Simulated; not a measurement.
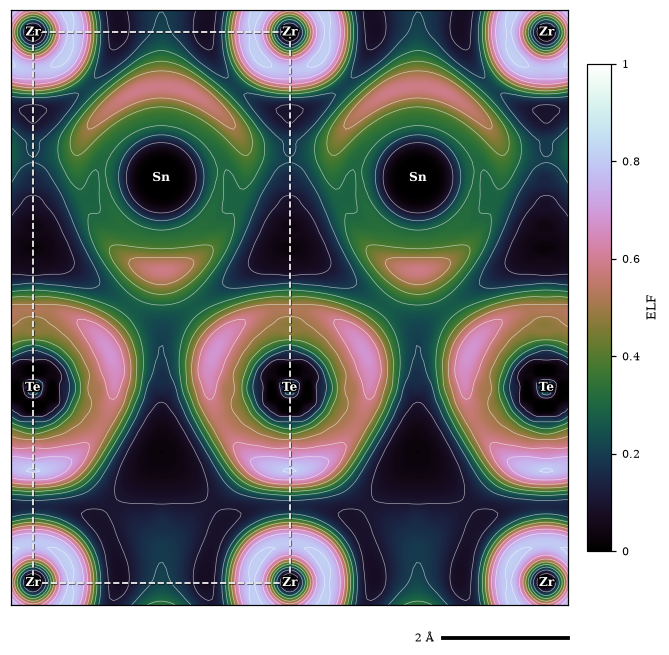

*ZrSnTe. ELF on the (010) plane of the conventional cell.*

Space group P4/nmm; a structure from a database of computed crystals, not necessarily the ambient phase.

All numbers below come from DFT PBE, scalar-relativistic, plane waves, PAW.

Question: Describe what can be read from this map.

Answer:
- The plane passes through Zr, Sn and Te nuclei.
- Zr–Te (3.12 Å): the ELF peaks at about 0.80 in the valence shell of Te, 1.3 Å from its nucleus, and is about 0.60 at the midpoint.
- The features right at Zr lie inside the PAW spheres, where the map follows smoothed inner orbitals and isn't to be read closely.

Question: Does the calculation give a band gap?

Answer: It is gapless in this calculation (a metal or semimetal).

The PBE cell relaxation behind this (6 atoms in its input) took 2.7 min on 2 threads (processor not recorded). The program was a development build.
